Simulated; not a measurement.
# Single-point calculation, with input and output: AsH₃

- system: AsH₃
- method: RKS r2SCAN-D4/def2-TZVPP

The geometry comes from this level: PBE0-D4/def2-TZVP.

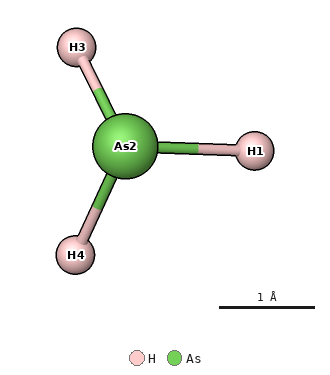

The structure (ball-and-stick view, seen at a tilt; atoms are numbered from 1 in the order of the input). Bond lengths as drawn: As–H 1.52 Å.

**Input**
```yaml
crystal:
  periodic: [false, false, false]
  atoms:
    - {symbol: H, position_ang: [0.336146, -0.655203, -1.778314]}
    - {symbol: As, position_ang: [1.526237, -1.488955, -1.326620]}
    - {symbol: H, position_ang: [1.016712, -2.715166, -2.069744]}
    - {symbol: H, position_ang: [2.357969, -1.045181, -2.521078]}
basis:
  gaussian: {orbitals: def2-TZVPP}
hamiltonian: {xc: r2scan, dispersion: d4}
```

Run on 8 threads of Intel Xeon @ 2.50GHz, 180 GiB of memory available, shared host.

Command:
```bash
dft run in.yaml --threads 8 --pin off --events-out ev --progress --plain --max-ram 19148MiB
```

**The program's output**
```
Functional definition: r2SCAN
  name "r2SCAN"
  cite "Furness, Kaplan, Ning, Perdew & Sun, J. Phys. Chem. Lett. 11, 8208 (2020) doi:10.1021/acs.jpclett.0c02405"
  cite "Furness, Kaplan, Ning, Perdew & Sun, J. Phys. Chem. Lett. 11, 9248 (2020) doi:10.1021/acs.jpclett.0c03077"
  parent r2scan
  parameter k0 = 0.174
  parameter k1 = 0.065
  parameter a1 = 4.9479
  exchange = r2scan_x(k0 = k0, k1 = k1, a1 = a1)
  correlation = r2scan_c
550 factors; their error is unknown
mean field evaluation 1: about -60889.1895 eV, gradient 1.3e1 eV
mean field evaluation 2: about -60889.4426 eV, gradient 8.0e0 eV
mean field evaluation 4: about -60889.5613 eV, gradient 5.2e-1 eV
mean field evaluation 8: about -60889.5577 eV, gradient 2.0e-3 eV
mean field -60889.55769470 eV, -2237.6499728556 hartree, gradient 2.0e-5 eV, S^2 0.000000; 0 other end points of the search recorded, 0 dependent functions left out
reference -60889.55770251 eV, -2237.6499731427 hartree; 18, 18 occupied and 72, 72 virtual orbitals, 550 factors
Total energy: -60889.56494758 eV, -2237.6502393942 hartree
```

**Key numbers**

| quantity | value |
| --- | --- |
| outcome | converged |
| total energy | −60889.5649 eV |
| mean-field energy | −60889.5577 eV |
| dispersion energy | −0.0072 eV |
| SCF solution under orbital rotations | stable |
| wall time | 1.3 s (CPU time 3.6 s) |
| peak memory | 0.55 GiB |
